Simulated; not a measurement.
# C3H6Zn: a spread of methods and bases

Aim: run C3H6Zn under a spread of inputs, and see what each costs and gives.

Program: an electronic-structure code, Gaussian basis. Level of theory: the settings change from run to run. These are calculated values, not measurements.

**1. The geometry**

The geometry comes from an earlier relaxation with PBE0-D4 in a triple-zeta def2 set; it is a stationary point, not always the lowest conformer.

SMILES `C=[CH][Zn][CH3]`, 10 atoms, charge 0, spin multiplicity 1.

Atoms are counted from 1 here; the program's logs count them from 0.

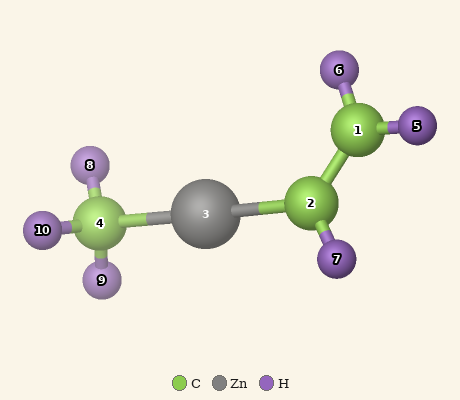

The geometry (carbon green, zinc grey, hydrogen purple); atoms are numbered from 1 in the order of the file.

Geometry (Å):

```
C    -0.4111    2.0085   -1.2181
C     0.3038    0.8828   -1.2408
Zn    0.2149   -0.4806    0.1231
C     0.1097   -1.8381    1.5030
H    -0.3409    2.7621   -2.0015
H    -1.1080    2.2445   -0.4172
H     0.9687    0.7605   -2.0973
H    -0.7196   -1.6388    2.1867
H    -0.0466   -2.8292    1.0687
H     1.0291   -1.8716    2.0933
```

**2. PBE-QIDH/def2-TZVPD**

Set apart from the defaults: high accuracy.

File in.yaml:

```yaml
crystal:
  periodic: [false, false, false]
  atoms:
    - {symbol: C, position_ang: [-0.411057, 2.008525, -1.218104]}
    - {symbol: C, position_ang: [0.303829, 0.882750, -1.240752]}
    - {symbol: Zn, position_ang: [0.214882, -0.480647, 0.123106]}
    - {symbol: C, position_ang: [0.109748, -1.838149, 1.502964]}
    - {symbol: H, position_ang: [-0.340891, 2.762077, -2.001535]}
    - {symbol: H, position_ang: [-1.108029, 2.244525, -0.417163]}
    - {symbol: H, position_ang: [0.968653, 0.760455, -2.097323]}
    - {symbol: H, position_ang: [-0.719632, -1.638768, 2.186730]}
    - {symbol: H, position_ang: [-0.046634, -2.829164, 1.068722]}
    - {symbol: H, position_ang: [1.029142, -1.871593, 2.093346]}
basis:
  gaussian: {orbitals: def2-TZVPD}
hamiltonian: {xc: {name: PBE-QIDH}}
accuracy: high
```

On the command line:

```
> dft run in.yaml --threads 4 --pin off --events-out ev --progress --plain --max-ram 10444MiB
```

What it wrote:

```text
Functional definition: PBE-QIDH
  name "PBE-QIDH"
  cite "Brémond, Sancho-García, Pérez-Jiménez & Adamo, J. Chem. Phys. 141, 031101 (2014) doi:10.1063/1.4890314"
  cite "Perdew, Burke & Ernzerhof, Phys. Rev. Lett. 77, 3865 (1996) doi:10.1103/PhysRevLett.77.3865"
  parameter a = 3^(-1/3)
  parameter c = 1/3
  exchange = (1 - a)*pbe_x + a*exact_x
  correlation = (1 - c)*pbe_c + c*(mp2_os + mp2_ss)
3679 factors; integrals over basis functions are off by at most 1.9e-8 eV
mean field evaluation 1: about -51595.1847 eV, gradient 4.9e1 eV
mean field evaluation 2: about -51595.2706 eV, gradient 4.9e1 eV
mean field evaluation 4: about -51600.3911 eV, gradient 1.1e1 eV
mean field evaluation 8: about -51600.4776 eV, gradient 3.6e-1 eV
mean field evaluation 16: about -51600.4778 eV, gradient 1.4e-4 eV
mean field -51600.47781986 eV, -1896.2825838198 hartree, gradient 2.8e-8 eV, S^2 0.000000; 0 other end points of the search recorded, 0 dependent functions left out
8 core orbitals not correlated: weight in the atoms' cores, before any rotation towards them, 1.000 or more for the frozen orbitals, at most 0.000 for the correlated occupied ones
reference -51600.47782209 eV, -1896.2825839017 hartree; 19, 19 occupied and 189, 189 virtual orbitals, 3679 factors
second order -35.72452776 eV of doubles, -0.00000000 eV of singles
Total energy: -51612.38599801 eV, -1896.7202012951 hartree
```

It took 14 s on 4 threads of Arm Neoverse V2, shared host; peak memory 1.3 GiB.

**3. r2SCAN50/ANO-RCC-VTZP**

Options: coordinates scaled by 1.25, D4 dispersion.

File in.yaml:

```yaml
crystal:
  periodic: [false, false, false]
  atoms:
    - {symbol: C, position_ang: [-0.513821, 2.510656, -1.522630]}
    - {symbol: C, position_ang: [0.379787, 1.103438, -1.550940]}
    - {symbol: Zn, position_ang: [0.268602, -0.600809, 0.153882]}
    - {symbol: C, position_ang: [0.137184, -2.297687, 1.878705]}
    - {symbol: H, position_ang: [-0.426114, 3.452596, -2.501919]}
    - {symbol: H, position_ang: [-1.385036, 2.805657, -0.521454]}
    - {symbol: H, position_ang: [1.210816, 0.950568, -2.621654]}
    - {symbol: H, position_ang: [-0.899540, -2.048460, 2.733412]}
    - {symbol: H, position_ang: [-0.058293, -3.536455, 1.335903]}
    - {symbol: H, position_ang: [1.286427, -2.339492, 2.616683]}
basis:
  gaussian: {orbitals: ANO-RCC-VTZP}
hamiltonian: {xc: {name: r2SCAN50}, dispersion: d4}
output: {forces: true}
```

Same command.

What it wrote, shortened:

```text
Functional definition: r2SCAN50
  name "r2SCAN50"
  cite "Bursch, Neugebauer, Ehlert & Grimme, J. Chem. Phys. 156, 134105 (2022) doi:10.1063/5.0086040"
  cite "Furness, Kaplan, Ning, Perdew & Sun, J. Phys. Chem. Lett. 11, 8208 (2020) doi:10.1021/acs.jpclett.0c02405"
  cite "Furness, Kaplan, Ning, Perdew & Sun, J. Phys. Chem. Lett. 11, 9248 (2020) doi:10.1021/acs.jpclett.0c03077"
  parent r2scan
[...]
1801 factors; their error is unknown
[...]
mean field -52064.28321265 eV, -1913.3271176263 hartree, gradient 3.2e-5 eV, S^2 0.000000; 0 other end points of the search recorded, 0 dependent functions left out
[...]
reference -52064.28322784 eV, -1913.3271181844 hartree; 27, 27 occupied and 206, 206 virtual orbitals, 1801 factors
Total energy: -52064.33201047 eV, -1913.3289109131 hartree
Relativity: scalar
Atom 0 at    -0.513821     2.510656    -1.522630 Å, force     2.045508    -3.110213    -0.164658 eV/Å
Atom 1 at     0.379787     1.103438    -1.550940 Å, force    -2.173592     5.001110    -1.352578 eV/Å
Atom 2 at     0.268602    -0.600809     0.153882 Å, force    -0.102381     0.114328     0.041704 eV/Å
Atom 3 at     0.137184    -2.297687     1.878705 Å, force    -0.124932    -1.607334     1.623849 eV/Å
Atom 4 at    -0.426114     3.452596    -2.501919 Å, force    -0.232725    -3.569887     3.565871 eV/Å
Atom 5 at    -1.385036     2.805657    -0.521454 Å, force     3.315123    -1.275581    -3.671537 eV/Å
Atom 6 at     1.210816     0.950568    -2.621654 Å, force    -3.022316     0.772859     3.697720 eV/Å
Atom 7 at    -0.899540    -2.048460     2.733412 Å, force     3.694472    -0.885258    -3.047865 eV/Å
Atom 8 at    -0.058293    -3.536455     1.335903 Å, force     0.698834     4.413943     1.938413 eV/Å
Atom 9 at     1.286427    -2.339492     2.616683 Å, force    -4.097993     0.146031    -2.630920 eV/Å
Dipole moment:     0.030816    -0.167435     0.107674 e Å
```

Wall time 12 s (4 threads of Arm Neoverse V2, shared host); peak memory 0.97 GiB.

Largest force 5.618 eV/Å, dipole 0.97 D.

**4. B2PLYP/def2-TZVP**

Options: charge -1, multiplicity 2, coordinates scaled by 0.92.

File in.yaml:

```yaml
crystal:
  periodic: [false, false, false]
  atoms:
    - {symbol: C, position_ang: [-0.378173, 1.847843, -1.120655]}
    - {symbol: C, position_ang: [0.279523, 0.812130, -1.141492]}
    - {symbol: Zn, position_ang: [0.197691, -0.442195, 0.113257]}
    - {symbol: C, position_ang: [0.100968, -1.691097, 1.382727]}
    - {symbol: H, position_ang: [-0.313620, 2.541110, -1.841412]}
    - {symbol: H, position_ang: [-1.019387, 2.064963, -0.383790]}
    - {symbol: H, position_ang: [0.891161, 0.699618, -1.929537]}
    - {symbol: H, position_ang: [-0.662061, -1.507667, 2.011791]}
    - {symbol: H, position_ang: [-0.042903, -2.602831, 0.983224]}
    - {symbol: H, position_ang: [0.946811, -1.721866, 1.925879]}
basis:
  gaussian: {orbitals: def2-TZVP}
total_charge: -1
magnetization: {spin_polarized: true, initial_magnetization: 1}
hamiltonian: {xc: {name: B2PLYP}}
output: {forces: true}
```

Same command.

What it wrote, shortened:

```text
Functional definition: B2PLYP
  name "B2PLYP"
  cite "Grimme, J. Chem. Phys. 124, 034108 (2006) doi:10.1063/1.2148954"
  cite "Becke, Phys. Rev. A 38, 3098 (1988) doi:10.1103/PhysRevA.38.3098"
  cite "Lee, Yang & Parr, Phys. Rev. B 37, 785 (1988) doi:10.1103/PhysRevB.37.785"
[...]
1288 factors; integrals over basis functions are off by at most 1.1e-3 eV
[...]
mean field -51605.70924332 eV, -1896.4748350858 hartree, gradient 6.7e-6 eV, S^2 0.761820; 6 other end points of the search recorded, 0 dependent functions left out
8 core orbitals not correlated: weight in the atoms' cores, before any rotation towards them, 1.000 or more for the frozen orbitals, at most 0.000 for the correlated occupied ones
reference -51605.70941771 eV, -1896.4748414948 hartree; 20, 19 occupied and 149, 150 virtual orbitals, 1288 factors
second order -38.88729058 eV of doubles, -0.00000000 eV of singles
[...]
Atom 0 at    -0.378173     1.847843    -1.120655 Å, force    -3.174288     5.319424    -0.183445 eV/Å
Atom 1 at     0.279523     0.812130    -1.141492 Å, force     3.094811    -5.868258     0.788553 eV/Å
Atom 2 at     0.197691    -0.442195     0.113257 Å, force     0.303930     0.120004    -0.614453 eV/Å
Atom 3 at     0.100968    -1.691097     1.382727 Å, force     0.310354    -0.021924    -0.086866 eV/Å
Atom 4 at    -0.313620     2.541110    -1.841412 Å, force     0.135014     2.861495    -2.782409 eV/Å
Atom 5 at    -1.019387     2.064963    -0.383790 Å, force    -2.558241     1.022304     2.797272 eV/Å
Atom 6 at     0.891161     0.699618    -1.929537 Å, force     2.383658    -0.571987    -2.952900 eV/Å
Atom 7 at    -0.662061    -1.507667     2.011791 Å, force    -2.889940     0.648834     2.366374 eV/Å
Atom 8 at    -0.042903    -2.602831     0.983224 Å, force    -0.630752    -3.373219    -1.414252 eV/Å
Atom 9 at     0.946811    -1.721866     1.925879 Å, force     3.025455    -0.136674     2.082126 eV/Å
Dipole moment:    -0.016196    -0.133840     0.148221 e Å
```

Wall time 31 s (4 threads of Arm Neoverse V2, shared host); peak memory 0.99 GiB.

Largest force 6.681 eV/Å, ⟨S²⟩ 0.762.

**5. RPA/6-31G**

Set apart from the defaults: high accuracy.

File in.yaml:

```yaml
crystal:
  periodic: [false, false, false]
  atoms:
    - {symbol: C, position_ang: [-0.411057, 2.008525, -1.218104]}
    - {symbol: C, position_ang: [0.303829, 0.882750, -1.240752]}
    - {symbol: Zn, position_ang: [0.214882, -0.480647, 0.123106]}
    - {symbol: C, position_ang: [0.109748, -1.838149, 1.502964]}
    - {symbol: H, position_ang: [-0.340891, 2.762077, -2.001535]}
    - {symbol: H, position_ang: [-1.108029, 2.244525, -0.417163]}
    - {symbol: H, position_ang: [0.968653, 0.760455, -2.097323]}
    - {symbol: H, position_ang: [-0.719632, -1.638768, 2.186730]}
    - {symbol: H, position_ang: [-0.046634, -2.829164, 1.068722]}
    - {symbol: H, position_ang: [1.029142, -1.871593, 2.093346]}
basis:
  gaussian: {orbitals: 6-31G}
hamiltonian: {xc: {name: HSE06}}
correlation: {method: rpa}
accuracy: high
```

Same command.

What it wrote, shortened:

```text
Functional definition: HSE06
  name "HSE06"
  cite "Heyd, Scuseria & Ernzerhof, J. Chem. Phys. 118, 8207 (2003) doi:10.1063/1.1564060"
  cite "Krukau, Vydrov, Izmaylov & Scuseria, J. Chem. Phys. 125, 224106 (2006) doi:10.1063/1.2404663"
  cite "Heyd & Scuseria, J. Chem. Phys. 120, 7274 (2004) doi:10.1063/1.1668634"
  cite "Ernzerhof & Perdew, J. Chem. Phys. 109, 3313 (1998) doi:10.1063/1.476928"
  cite "Perdew, Burke & Ernzerhof, Phys. Rev. Lett. 77, 3865 (1996) doi:10.1103/PhysRevLett.77.3865"
  parent pbe
[...]
  # The whole range is PBE's own exchange, as in plane waves. The composition of these papers is wPBEh.
[...]
1592 factors; integrals over basis functions are off by at most 4.9e-9 eV
104 factors; integrals over basis functions are off by at most 1.7e-9 eV
[...]
mean field -51607.13679938 eV, -1896.5272968035 hartree, gradient 9.6e-8 eV, S^2 0.000000; 0 other end points of the search recorded, 0 dependent functions left out
8 core orbitals not correlated: weight in the atoms' cores, before any rotation towards them, 1.000 or more for the frozen orbitals, at most 0.000 for the correlated occupied ones
reference -51551.48683294 eV, -1894.4821982579 hartree; 19, 19 occupied and 41, 41 virtual orbitals, 1592 factors
Total energy: -51571.62752150 eV, -1895.2223549104 hartree
```

Wall time 3.4 s (4 threads of Arm Neoverse V2, shared host).

(Part 1 of 2 ends here.)
